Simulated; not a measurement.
This input was run:

```
crystal:
  lattice:
    - [0.0, 4.128527, 0.0]
    - [4.128527, 0.0, 0.0]
    - [2.064263, 2.064263, -4.925207]
  atoms:
    - { symbol: "Y", position: [0.0, 0.0, 0.0] }
    - { symbol: Pd, position: [0.75, 0.25, 0.5] }
    - { symbol: Pd, position: [0.25, 0.75, 0.5] }
    - { symbol: Si, position: [0.375, 0.375, 0.25] }
    - { symbol: Si, position: [0.625, 0.625, 0.75] }
  symmetry: { tolerance: 0.0003 }
kpoints:
  mp_grid: { grid: [9, 9, 7], shift: [0, 0, 0] }
  band_path:
    path:
      - [0.0, 0.0, 0.0]
      - [0.5, 0.5, 0.5]
      - [0.5, 0.5, 0.25]
      - [0.0, 0.5, 0.0]
      - [0.0, 0.0, 0.0]
      - [0.0, 0.0, -0.5]
      - [0.0, 0.4121683, -0.29391585]
    npoints: 8
magnetization:
  spin_polarized: false
scf:
  occupations: { method: fermi_dirac }
  lower_state_search: "off"
  max_iter: 200
hamiltonian:
  pseudopotentials: { kind: paw }
  xc: r2scan
basis:
  ecutwfc: 500
  fft_grid_basis: typed
output:
  forces: true
  stress: true
  eigenvalues: true
  bader: true
  populations: true
  elf: true
  write_potential: true
  volumetric_format: npy
  dos:
    e_range: [-12, 8]
    de: 0.05
    projected: { site_lists: { Pd: [Pd], Si: [Si], "Y": ["Y"] } }
checkpoint:
  read: saved_state
```

Predict the main features of the band structure and density of states. The path is Γ–X–P–N–Γ–M–S.

A metal: 3 bands cross the Fermi level along this path. Bands cross the Fermi level on Γ–X, P–N, N–Γ, Γ–M and M–S, and not on X–P. At M the nearest levels lie 1.23 eV below and 0.34 eV above the Fermi level. The density of states at the Fermi level is about 2.2 per eV and cell (mean within 0.25 eV), or 0.45 per atom.

The atoms aren't at rest in this cell (largest force 1.3 eV/Å), so the relaxed material can differ.

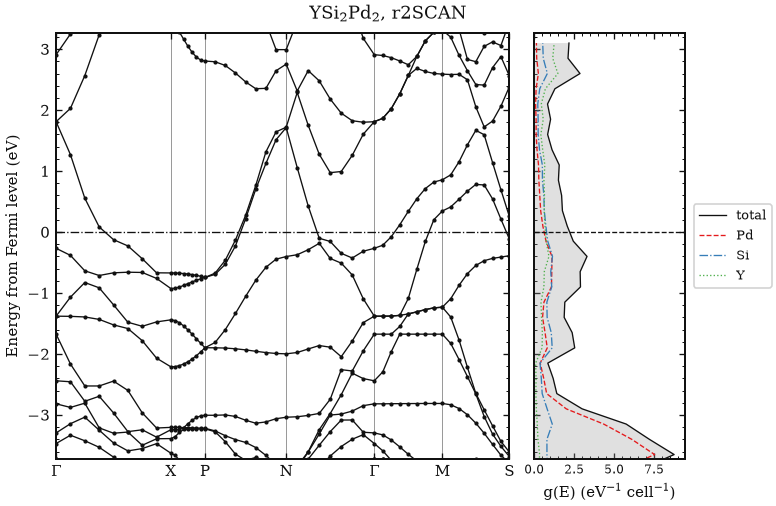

Band structure and density of states. Energies are counted from the Fermi level. The path runs straight from each named point to the next. The partial curves are projected on Löwdin-orthogonalised atomic shells.

Simulated data, not a measurement (program: the program).

Run time: the run behind this (5 atoms in its input) took 2.2 min on one thread (processor not recorded). The program was a development build.
